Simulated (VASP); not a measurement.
# AlRu: density of states

AlRu, cubic, space group Pm3̄m (No. 221); a = 2.976 Å. Calculated in VASP with the PBEsol functional (11 × 11 × 11 k-points). The cell was relaxed with PBEsol. Zero is the Fermi level.

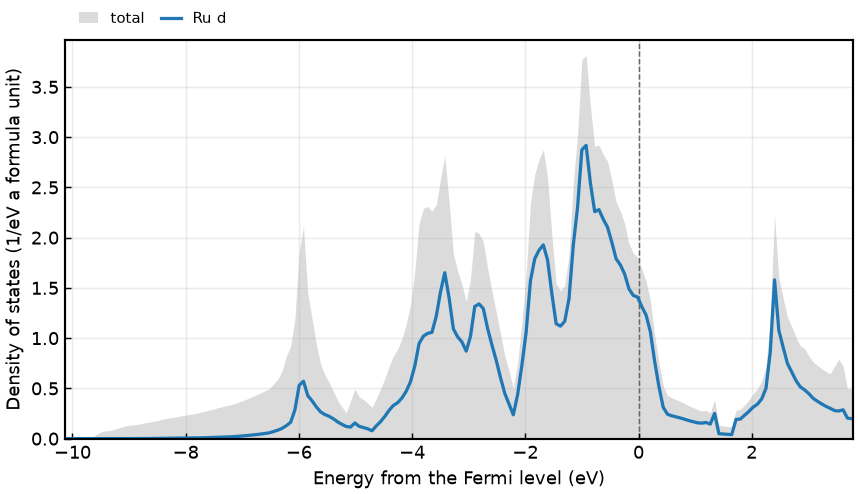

At the Fermi level there are 1.8 states per eV and formula unit; within 0.3 eV of it the states are mostly Ru d (about 75 %). By $\gamma = \pi^2 k_B^2 N(E_F)/3$ this means an electronic heat capacity of 4.2 mJ/(mol K²) times the temperature, before electron–phonon coupling raises it. From about −9.6 eV up to zero the filled states follow one another without a break and hold 11 electrons a formula unit; taken together they are mostly Ru d (about 55 %). The run's other 6 electrons a formula unit lie deeper. Shares are parts of the total, and like the curves by orbital they count only what lies inside spheres round the atoms. Spin–orbit coupling isn't included.

The run (VASP, SCF and DOS, PBEsol, AlRu, 2 atoms, k-mesh 11×11×11, cutoff 400 eV) took 5.8 s on 2 MPI ranks of AMD EPYC 9R14 (Zen 4), shared host.
